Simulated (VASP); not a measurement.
# Band structure of K₂Te

K₂Te, cubic, space group Fm3̄m (No. 225); a = 8.233 Å. The bands below were computed with TB-mBJ and spin–orbit coupling in VASP (a plane-wave cutoff of 350 eV and 6 × 6 × 6 k-points). Dots are the computed points. Zero is the top of the valence band.

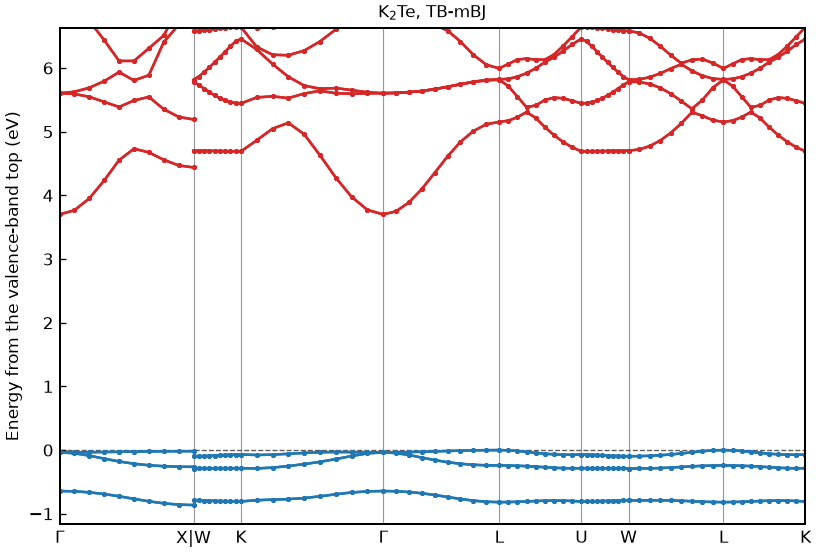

## Read from the plot

1. Where on the path does the valence band peak?
2. Where is the bottom of the conduction band?
3. Is the gap on this path direct, and how large is it?

## Answers

1. At L.
2. At Γ.
3. Indirect, 3.70 eV; the smallest vertical gap is 3.74 eV.

Cost of the run (VASP, SCF and bands, TB-mBJ, spin-orbit, K2Te, 3 atoms, k-mesh 6×6×6, cutoff 350 eV): 3.9 min of wall time on 4 MPI ranks of Intel Xeon 6975P-C (Granite Rapids), shared host.
